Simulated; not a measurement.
# Zone-centre vibrations of TiO₂

Anatase (TiO₂), tetragonal, space group I4₁/amd (No. 141); a = 3.770 Å and c = 9.556 Å. Zone-centre modes computed with PBEsol by linear response (a plane-wave cutoff of 420 eV and 12 × 12 × 12 k-points), at the computed lattice constants. Each line is drawn with a width of 8 cm⁻¹, chosen for the plot; the lines are those of transverse modes, and the longitudinal ones of polar modes lie higher.

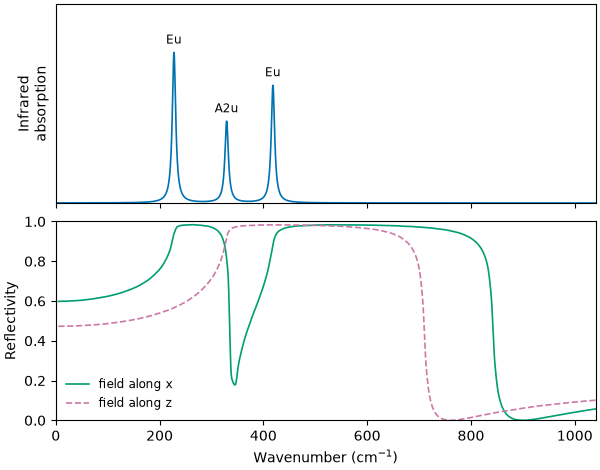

## Exercises

1. At which wavenumber is the strongest infrared line?
2. How many lines does the infrared spectrum show, counting those above 3 % of the strongest?

## Answers

1. 227.8 cm⁻¹.
2. Three, although there are 15 optical modes at the zone centre.

With the field along x more than 80 % of the light is reflected from about 210 to 330 cm⁻¹ and from about 410 to 830 cm⁻¹: reststrahlen bands. The reflectivity treats each mode as an oscillator whose damping is assumed to be 2 % of its frequency.

The run (DFPT phonons, PBEsol, TiO2, 6 atoms, k-mesh 12×12×12, cutoff 420 eV) took 11 min on 4 threads of Arm Neoverse V1, shared host.
